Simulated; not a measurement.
# C₂H₄ClN: single points with varied inputs

How do the results and run time of C₂H₄ClN respond when the settings are drawn wide?

The runs use an electronic-structure code, Gaussian basis; the settings change from run to run.

## (1) The molecule

An earlier PBE0-D4 in a triple-zeta def2 set relaxation fixed the geometry.

SMILES `C/N=C/Cl`, 8 atoms, charge 0, spin multiplicity 1.

Atoms are counted from 1 here; the program's logs count them from 0.

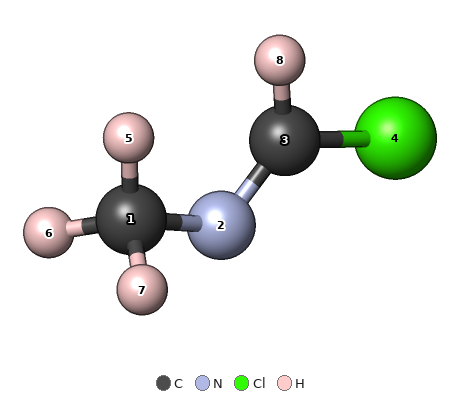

The geometry (carbon dark grey, nitrogen light blue, chlorine green, hydrogen pink); atoms are numbered from 1 in the order of the file.

## (2) wB97/ANO-RCC-VTZP

Options: atoms shaken by 0.15 Å, density fitting with def2-universal-jkfit, high accuracy.

in.yaml reads:

```yaml
crystal:
  periodic: [false, false, false]
  atoms:
    - {symbol: C, position_ang: [0.035276, 1.230012, 0.331026]}
    - {symbol: N, position_ang: [0.196557, -0.270043, 0.528899]}
    - {symbol: C, position_ang: [0.215176, -1.300230, -0.119861]}
    - {symbol: Cl, position_ang: [0.442486, -2.981621, -0.059712]}
    - {symbol: H, position_ang: [-0.626882, 1.274020, -0.738852]}
    - {symbol: H, position_ang: [-0.759344, 1.483875, 1.068334]}
    - {symbol: H, position_ang: [1.068537, 1.589480, 0.065183]}
    - {symbol: H, position_ang: [-0.687892, -1.016023, -1.227668]}
basis:
  gaussian: {orbitals: ANO-RCC-VTZP, fitting: {mean_field: def2-universal-jkfit}}
hamiltonian: {xc: {name: wB97}}
accuracy: high
output: {forces: true}
```

The run is started by

```sh
$ dft run in.yaml --threads 2 --pin off --events-out ev --progress --plain --max-ram 4352MiB
```

The log of the run (excerpt; [...] marks lines left out):

```text
Functional definition: wB97
  name "wB97"
  cite "Chai & Head-Gordon, J. Chem. Phys. 128, 084106 (2008) doi:10.1063/1.2834918"
  cite "Becke, J. Chem. Phys. 107, 8554 (1997) doi:10.1063/1.475007"
[...]
  # The coefficients of nought are those of the uniform gas.
[...]
      + integral(e_c_pw_opposite_spin*poly(b97_u_opposite, 1, cos1, cos2, cos3, cos4))
427 factors; integrals over basis functions are off by at most 6.0e-1 eV
427 factors; integrals over basis functions are off by at most 2.2e-3 eV
[...]
mean field -16189.79441177 eV, -594.9639707957 hartree, gradient 1.6e-8 eV, S^2 0.000000; 0 other end points of the search recorded, 0 dependent functions left out
[...]
reference -16189.79441005 eV, -594.9639707325 hartree; 20, 20 occupied and 160, 160 virtual orbitals, 427 factors
Total energy: -16189.79441005 eV, -594.9639707325 hartree
Relativity: scalar
Atom 0 at     0.035276     1.230012     0.331026 Å, force    -2.632275    -4.115216    -4.294327 eV/Å
Atom 1 at     0.196557    -0.270043     0.528899 Å, force     2.911196     0.592239     3.152734 eV/Å
Atom 2 at     0.215176    -1.300230    -0.119861 Å, force    -5.629157     3.348507    -5.345330 eV/Å
Atom 3 at     0.442486    -2.981621    -0.059712 Å, force     0.592317     0.087107     1.001196 eV/Å
Atom 4 at    -0.626882     1.274020    -0.738852 Å, force     1.744236     0.190984     2.330385 eV/Å
Atom 5 at    -0.759344     1.483875     1.068334 Å, force     1.671092     0.827929    -0.004525 eV/Å
Atom 6 at     1.068537     1.589480     0.065183 Å, force    -1.370160     0.383950     1.283663 eV/Å
Atom 7 at    -0.687892    -1.016023    -1.227668 Å, force     2.712752    -1.315500     1.876205 eV/Å
Dipole moment:    -0.021807     0.322559    -0.029011 e Å
```

It took 23 s on 2 threads of AMD EPYC 7B13, shared host; peak memory 0.57 GiB.

Largest force 8.454 eV/Å, dipole 1.56 D.

## (3) B3LYP5/STO-3G

Options: a grid of angular degree 23, a point charge of 1.00 e beside it, high accuracy.

in.yaml reads:

```yaml
crystal:
  periodic: [false, false, false]
  atoms:
    - {symbol: C, position_ang: [0.026295, 1.056110, 0.245030]}
    - {symbol: N, position_ang: [0.363543, -0.310380, 0.554737]}
    - {symbol: C, position_ang: [0.015515, -1.191457, -0.251526]}
    - {symbol: Cl, position_ang: [0.367296, -2.861332, 0.020669]}
    - {symbol: H, position_ang: [-0.517142, 1.177580, -0.701598]}
    - {symbol: H, position_ang: [-0.579921, 1.462418, 1.058078]}
    - {symbol: H, position_ang: [0.945102, 1.645916, 0.206184]}
    - {symbol: H, position_ang: [-0.528487, -1.035957, -1.187373]}
basis:
  gaussian: {orbitals: STO-3G, final_grid: {core_spheres: 8, valence_spheres: 7, degree: 23}, point_charges: [{charge: 1.00, position_ang: [5.393, 0.662, 0.345]}]}
hamiltonian: {xc: {name: B3LYP5}}
accuracy: high
```

The command is unchanged.

The log of the run (excerpt; [...] marks lines left out):

```text
Functional definition: B3LYP5
  name "B3LYP5"
  cite "Stephens, Devlin, Chabalowski & Frisch, J. Phys. Chem. 98, 11623 (1994) doi:10.1021/j100096a001"
  cite "Becke, Phys. Rev. A 38, 3098 (1988) doi:10.1103/PhysRevA.38.3098"
  cite "Lee, Yang & Parr, Phys. Rev. B 37, 785 (1988) doi:10.1103/PhysRevB.37.785"
  cite "Vosko, Wilk & Nusair, Can. J. Phys. 58, 1200 (1980) doi:10.1139/p80-159"
[...]
537 factors; integrals over basis functions are off by at most 2.3e-8 eV
[...]
mean field -15964.56625412 eV, -586.6869886674 hartree, gradient 1.3e-8 eV, S^2 0.000000; 0 other end points of the search recorded, 0 dependent functions left out
reference -15964.56628211 eV, -586.6869896960 hartree; 20, 20 occupied and 8, 8 virtual orbitals, 537 factors
Total energy: -15964.56628211 eV, -586.6869896960 hartree
```

Wall time 0.3 s (2 threads of AMD EPYC 7B13, shared host).

## (4) B97/cc-pVDZ

This run has multiplicity 3.

in.yaml: that of step 3 with these lines changed.

```diff
@@ -12,4 +12,5 @@
 basis:
-  gaussian: {orbitals: STO-3G, final_grid: {core_spheres: 8, valence_spheres: 7, degree: 23}, point_charges: [{charge: 1.00, position_ang: [5.393, 0.662, 0.345]}]}
-hamiltonian: {xc: {name: B3LYP5}}
-accuracy: high
+  gaussian: {orbitals: cc-pVDZ}
+magnetization: {spin_polarized: true, initial_magnetization: 2}
+hamiltonian: {xc: {name: B97}}
+output: {forces: true}
```

The command is unchanged.

The log of the run (excerpt; [...] marks lines left out):

```text
Functional definition: B97
  name "B97"
  cite "Becke, J. Chem. Phys. 107, 8554 (1997) doi:10.1063/1.475007"
[...]
      + integral(e_c_pw_opposite_spin*poly(b97_u_opposite, cos0, cos1, cos2))
766 factors; integrals over basis functions are off by at most 9.9e-4 eV
[...]
mean field -16143.83227317 eV, -593.2748933563 hartree, gradient 9.6e-8 eV, S^2 2.006312; 2 other end points of the search recorded, 0 dependent functions left out
[...]
reference -16143.83229156 eV, -593.2748940323 hartree; 21, 19 occupied and 59, 61 virtual orbitals, 766 factors
Total energy: -16143.83229156 eV, -593.2748940323 hartree
Atom 0 at     0.026295     1.056110     0.245030 Å, force     0.806827     0.142966     1.941842 eV/Å
Atom 1 at     0.363543    -0.310380     0.554737 Å, force     1.733366     7.087868     2.906350 eV/Å
Atom 2 at     0.015515    -1.191457    -0.251526 Å, force    -2.551920    -7.285359    -5.059697 eV/Å
Atom 3 at     0.367296    -2.861332     0.020669 Å, force     0.047791    -0.783224     0.348318 eV/Å
Atom 4 at    -0.517142     1.177580    -0.701598 Å, force    -0.186747    -0.417136    -0.104371 eV/Å
Atom 5 at    -0.579921     1.462418     1.058078 Å, force    -0.504678     0.470702     0.206962 eV/Å
Atom 6 at     0.945102     1.645916     0.206184 Å, force     0.281639     0.426287    -0.138490 eV/Å
Atom 7 at    -0.528487    -1.035957    -1.187373 Å, force     0.373722     0.357894    -0.100915 eV/Å
Dipole moment:    -0.172298     0.611636    -0.070314 e Å
```

Run time: 17 s. Hardware: 2 threads of AMD EPYC 7B13, shared host; peak memory 0.29 GiB.

Largest force 9.230 eV/Å, dipole 3.07 D, ⟨S²⟩ 2.006.

## (5) B97/x2c-TZVPPall

Set apart from the defaults: density fitting with cc-pVTZ-jkfit, relativity set to scalar.

in.yaml: that of step 4 with these lines changed.

```diff
@@ -12,5 +12,3 @@
 basis:
-  gaussian: {orbitals: cc-pVDZ}
-magnetization: {spin_polarized: true, initial_magnetization: 2}
-hamiltonian: {xc: {name: B97}}
-output: {forces: true}
+  gaussian: {orbitals: x2c-TZVPPall, fitting: {mean_field: cc-pVTZ-jkfit}}
+hamiltonian: {xc: {name: B97}, pseudopotentials: {relativity: scalar}}
```

Launched as before.

The log of the run (excerpt; [...] marks lines left out):

```text
Functional definition: B97
  name "B97"
  cite "Becke, J. Chem. Phys. 107, 8554 (1997) doi:10.1063/1.475007"
[...]
      + integral(e_c_pw_opposite_spin*poly(b97_u_opposite, cos0, cos1, cos2))
478 factors; integrals over basis functions are off by at most 1.4e0 eV
[...]
mean field -16190.43370892 eV, -594.9874645327 hartree, gradient 3.8e-5 eV, S^2 0.000000; 0 other end points of the search recorded, 0 dependent functions left out
reference -16190.43373075 eV, -594.9874653349 hartree; 20, 20 occupied and 171, 171 virtual orbitals, 478 factors
Total energy: -16190.43373075 eV, -594.9874653349 hartree
Relativity: scalar
```

Run time: 3.6 s. Hardware: 2 threads of AMD EPYC 7B13, shared host; peak memory 0.27 GiB.

## (6) CCSD/pcseg-2

Options: atoms shaken by 0.08 Å.

in.yaml reads:

```yaml
crystal:
  periodic: [false, false, false]
  atoms:
    - {symbol: C, position_ang: [-0.027239, 0.980155, 0.362606]}
    - {symbol: N, position_ang: [0.428259, -0.410358, 0.736383]}
    - {symbol: C, position_ang: [0.060443, -1.119195, -0.231637]}
    - {symbol: Cl, position_ang: [0.298337, -2.921151, 0.114876]}
    - {symbol: H, position_ang: [-0.531548, 1.217421, -0.802518]}
    - {symbol: H, position_ang: [-0.458443, 1.487256, 1.038961]}
    - {symbol: H, position_ang: [0.991263, 1.658902, 0.189865]}
    - {symbol: H, position_ang: [-0.545641, -1.011911, -1.221999]}
basis:
  gaussian: {orbitals: pcseg-2}
hamiltonian: {xc: {name: HF}}
correlation: {method: ccsd}
```

Same command.

The log of the run (excerpt; [...] marks lines left out):

```text
Functional definition: HF
  name "HF"
  cite "Fock, Z. Phys. 61, 126 (1930) doi:10.1007/BF01340294"
  parent pbe
[...]
1066 factors; integrals over basis functions are off by at most 1.7e-3 eV
[...]
mean field -16108.10918503 eV, -591.9620940813 hartree, gradient 2.0e-6 eV, S^2 0.000000; 0 other end points of the search recorded, 0 dependent functions left out; unrestricted orbitals would lower it
8 core orbitals not correlated: weight in the atoms' cores, before any rotation towards them, 1.000 or more for the frozen orbitals, at most 0.000 for the correlated occupied ones
reference -16108.10918503 eV, -591.9620940813 hartree; 12, 12 occupied and 160, 160 virtual orbitals, 1066 factors
second order -19.56224574 eV of doubles, -0.00000000 eV of singles
cycle   1  -19.84609884 eV  change   -2.8e-1 eV  update   1.0e-1
[...]
cycle   9  -20.52291490 eV  change   -6.4e-6 eV  update   2.7e-5
Total energy: -16128.63209993 eV, -592.7162972930 hartree
```

It took 15 s on 2 threads of AMD EPYC 7B13, shared host; peak memory 1.8 GiB.

T1 0.012.

## (7) revPBE0/6-31G*

Set apart from the defaults: atoms shaken by 0.08 Å, high accuracy.

in.yaml reads:

```yaml
crystal:
  periodic: [false, false, false]
  atoms:
    - {symbol: C, position_ang: [0.059583, 1.138189, 0.452829]}
    - {symbol: N, position_ang: [0.435944, -0.453721, 0.477791]}
    - {symbol: C, position_ang: [-0.029249, -1.202401, -0.139449]}
    - {symbol: Cl, position_ang: [0.484409, -2.947495, 0.201394]}
    - {symbol: H, position_ang: [-0.496059, 1.180645, -0.671766]}
    - {symbol: H, position_ang: [-0.627140, 1.299163, 1.062310]}
    - {symbol: H, position_ang: [1.059795, 1.756606, 0.249539]}
    - {symbol: H, position_ang: [-0.452882, -1.088999, -1.304515]}
basis:
  gaussian: {orbitals: "6-31G*"}
hamiltonian: {xc: {name: revPBE0}}
accuracy: high
```

Same command.

The log of the run (excerpt; [...] marks lines left out):

```text
Functional definition: revPBE0
  name "revPBE0"
  cite "Zhang & Yang, Phys. Rev. Lett. 80, 890 (1998) doi:10.1103/PhysRevLett.80.890"
  cite "Adamo & Barone, J. Chem. Phys. 110, 6158 (1999) doi:10.1063/1.478522"
  cite "Perdew, Burke & Ernzerhof, Phys. Rev. Lett. 77, 3865 (1996) doi:10.1103/PhysRevLett.77.3865"
[...]
1614 factors; integrals over basis functions are off by at most 9.0e-9 eV
[...]
mean field -16143.16476137 eV, -593.2503627502 hartree, gradient 3.0e-8 eV, S^2 0.000000; 0 other end points of the search recorded, 0 dependent functions left out
reference -16143.16476371 eV, -593.2503628364 hartree; 20, 20 occupied and 52, 52 virtual orbitals, 1614 factors
Total energy: -16143.16476371 eV, -593.2503628364 hartree
```

It took 2.4 s on 2 threads of AMD EPYC 7B13, shared host.

## (8) r2SCANh/6-31G*

This run has charge +1, multiplicity 2, a point charge of 0.50 e beside it, the search for lower states set to light.

in.yaml reads:

```yaml
crystal:
  periodic: [false, false, false]
  atoms:
    - {symbol: C, position_ang: [0.026295, 1.056110, 0.245030]}
    - {symbol: N, position_ang: [0.363543, -0.310380, 0.554737]}
    - {symbol: C, position_ang: [0.015515, -1.191457, -0.251526]}
    - {symbol: Cl, position_ang: [0.367296, -2.861332, 0.020669]}
    - {symbol: H, position_ang: [-0.517142, 1.177580, -0.701598]}
    - {symbol: H, position_ang: [-0.579921, 1.462418, 1.058078]}
    - {symbol: H, position_ang: [0.945102, 1.645916, 0.206184]}
    - {symbol: H, position_ang: [-0.528487, -1.035957, -1.187373]}
basis:
  gaussian: {orbitals: "6-31G*", point_charges: [{charge: 0.50, position_ang: [4.362, 0.591, -0.779]}]}
total_charge: 1
magnetization: {spin_polarized: true, initial_magnetization: 1}
hamiltonian: {xc: {name: r2SCANh}}
scf: {lower_state_search: light}
```

Same command.

The log of the run (excerpt; [...] marks lines left out):

```text
Functional definition: r2SCANh
  name "r2SCANh"
  cite "Bursch, Neugebauer, Ehlert & Grimme, J. Chem. Phys. 156, 134105 (2022) doi:10.1063/5.0086040"
  cite "Furness, Kaplan, Ning, Perdew & Sun, J. Phys. Chem. Lett. 11, 8208 (2020) doi:10.1021/acs.jpclett.0c02405"
  cite "Furness, Kaplan, Ning, Perdew & Sun, J. Phys. Chem. Lett. 11, 9248 (2020) doi:10.1021/acs.jpclett.0c03077"
  parent r2scan
[...]
721 factors; integrals over basis functions are off by at most 7.7e-4 eV
[...]
mean field -16135.87414398 eV, -592.9824375031 hartree, gradient 5.4e-6 eV, S^2 0.763757; 6 other end points of the search recorded, 0 dependent functions left out
reference -16135.87415020 eV, -592.9824377317 hartree; 20, 19 occupied and 52, 53 virtual orbitals, 721 factors
Total energy: -16135.87415020 eV, -592.9824377317 hartree
```

Wall time 7.5 s (2 threads of AMD EPYC 7B13, shared host).

⟨S²⟩ 0.764.

## (9) RPBE/cc-pVTZ

Options: charge +1, multiplicity 2, D3(BJ) dispersion, high accuracy.

in.yaml: that of step 8 with these lines changed.

```diff
@@ -12,6 +12,6 @@
 basis:
-  gaussian: {orbitals: "6-31G*", point_charges: [{charge: 0.50, position_ang: [4.362, 0.591, -0.779]}]}
+  gaussian: {orbitals: cc-pVTZ}
 total_charge: 1
 magnetization: {spin_polarized: true, initial_magnetization: 1}
-hamiltonian: {xc: {name: r2SCANh}}
-scf: {lower_state_search: light}
+hamiltonian: {xc: {name: RPBE}, dispersion: d3bj}
+accuracy: high
```

Launched as before.

The log of the run:

```text
Functional definition: RPBE
  name "RPBE"
  cite "Hammer, Hansen & Nørskov, Phys. Rev. B 59, 7413 (1999) doi:10.1103/PhysRevB.59.7413"
  cite "Perdew, Burke & Ernzerhof, Phys. Rev. Lett. 77, 3865 (1996) doi:10.1103/PhysRevLett.77.3865"
  parameter kappa = 0.804
  parameter beta = 0.06672455060314922
  exchange = rpbe_x(kappa = kappa, mu = beta*pi^2/3)
  correlation = pbe_c(beta = beta)
3173 factors; integrals over basis functions are off by at most 5.5e-9 eV
mean field evaluation 1: about -16110.4269 eV, gradient 8.0e1 eV
mean field evaluation 2: about -15831.1549 eV, gradient 2.1e2 eV
mean field evaluation 4: about -16137.9249 eV, gradient 3.0e1 eV
mean field evaluation 8: about -16142.1044 eV, gradient 1.6e0 eV
mean field evaluation 16: about -16142.1417 eV, gradient 4.4e-1 eV
mean field evaluation 32: about -16142.1170 eV, gradient 3.9e-1 eV
mean field -16142.14545162 eV, -593.2129038078 hartree, gradient 1.8e-8 eV, S^2 0.754743; 6 other end points of the search recorded, 0 dependent functions left out
reference -16142.14545495 eV, -593.2129039302 hartree; 20, 19 occupied and 160, 161 virtual orbitals, 3173 factors
Total energy: -16142.92375496 eV, -593.2415059281 hartree
```

Run time: 24 s. Hardware: 2 threads of AMD EPYC 7B13, shared host; peak memory 0.84 GiB.

⟨S²⟩ 0.755.

## (10) B2PLYP/6-31G

Set apart from the defaults: charge +1, multiplicity 2, the search for lower states set to off.

in.yaml: that of step 9 with these lines changed.

```diff
@@ -12,6 +12,7 @@
 basis:
-  gaussian: {orbitals: cc-pVTZ}
+  gaussian: {orbitals: 6-31G}
 total_charge: 1
 magnetization: {spin_polarized: true, initial_magnetization: 1}
-hamiltonian: {xc: {name: RPBE}, dispersion: d3bj}
-accuracy: high
+hamiltonian: {xc: {name: B2PLYP}}
+scf: {lower_state_search: off}
+output: {forces: true}
```

Launched as before.

The log of the run (excerpt; [...] marks lines left out):

```text
Functional definition: B2PLYP
  name "B2PLYP"
  cite "Grimme, J. Chem. Phys. 124, 034108 (2006) doi:10.1063/1.2148954"
  cite "Becke, Phys. Rev. A 38, 3098 (1988) doi:10.1103/PhysRevA.38.3098"
  cite "Lee, Yang & Parr, Phys. Rev. B 37, 785 (1988) doi:10.1103/PhysRevB.37.785"
[...]
655 factors; integrals over basis functions are off by at most 2.4e-4 eV
[...]
mean field -16125.68604525 eV, -592.6080317803 hartree, gradient 2.6e-6 eV, S^2 0.784627; 0 other end points of the search recorded, 0 dependent functions left out
8 core orbitals not correlated: weight in the atoms' cores, before any rotation towards them, 1.000 or more for the frozen orbitals, at most 0.000 for the correlated occupied ones
reference -16125.68616467 eV, -592.6080361688 hartree; 12, 11 occupied and 28, 29 virtual orbitals, 655 factors
second order -10.79299593 eV of doubles, -0.00000000 eV of singles
[...]
Total energy: -16128.60027357 eV, -592.7151276957 hartree
Atom 0 at     0.026295     1.056110     0.245030 Å, force     1.041656     2.654052     2.430672 eV/Å
Atom 1 at     0.363543    -0.310380     0.554737 Å, force    -1.494659     1.995810    -2.241448 eV/Å
Atom 2 at     0.015515    -1.191457    -0.251526 Å, force     0.323163    -3.582144    -0.186847 eV/Å
Atom 3 at     0.367296    -2.861332     0.020669 Å, force     0.174086    -1.152305     0.066592 eV/Å
Atom 4 at    -0.517142     1.177580    -0.701598 Å, force     0.044542    -0.578623    -0.048278 eV/Å
Atom 5 at    -0.579921     1.462418     1.058078 Å, force    -0.151439     0.095821    -0.079866 eV/Å
Atom 6 at     0.945102     1.645916     0.206184 Å, force    -0.007232     0.113469    -0.161623 eV/Å
Atom 7 at    -0.528487    -1.035957    -1.187373 Å, force     0.069883     0.453920     0.220798 eV/Å
Dipole moment:    -0.239750     0.930809    -0.229284 e Å
Checks for a lower state left out: starts, cluster_reference, orbital_swaps, neighbouring_geometries, increment
```

Wall time 3.9 s (2 threads of AMD EPYC 7B13, shared host).

Largest force 3.747 eV/Å, ⟨S²⟩ 0.785.

## (11) The runs in one table

```csv
level,charge,multiplicity,geometry,functions,energy (eV),time
wB97/ANO-RCC-VTZP,0,1,shaken,180,-16189.794,23 s
B3LYP5/STO-3G,0,1,"relaxed, point charge",28,-15964.566,0.3 s
B97/cc-pVDZ,0,3,relaxed,80,-16143.832,17 s
B97/x2c-TZVPPall,0,1,relaxed,191,-16190.434,3.6 s
CCSD/pcseg-2,0,1,shaken,180,-16128.632,15 s
revPBE0/6-31G*,0,1,shaken,72,-16143.165,2.4 s
r2SCANh/6-31G*,1,2,"relaxed, point charge",72,-16135.874,7.5 s
RPBE/cc-pVTZ,1,2,relaxed,180,-16142.924,24 s
B2PLYP/6-31G,1,2,relaxed,48,-16128.600,3.9 s
```

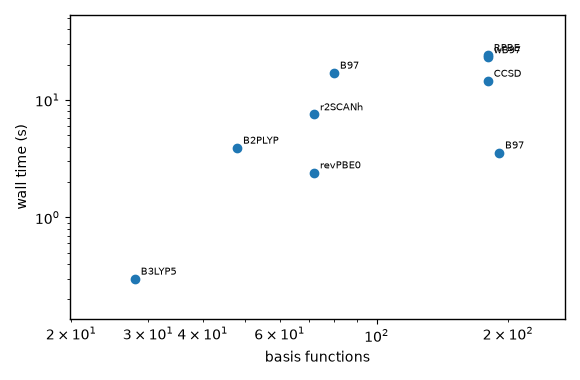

Wall time against the number of basis functions (shared host).

## (12) Results

| quantity | value |
| --- | --- |
| runs | 9 |
| quickest | B3LYP5/STO-3G, 0.3 s |
| slowest | RPBE/cc-pVTZ, 24 s |

The runs differ in state or geometry as well as level, so their energies can't be set against each other. Run time spans a factor of 80, from B3LYP5/STO-3G to RPBE/cc-pVTZ. The jobs differ in tasks and options as well as level.
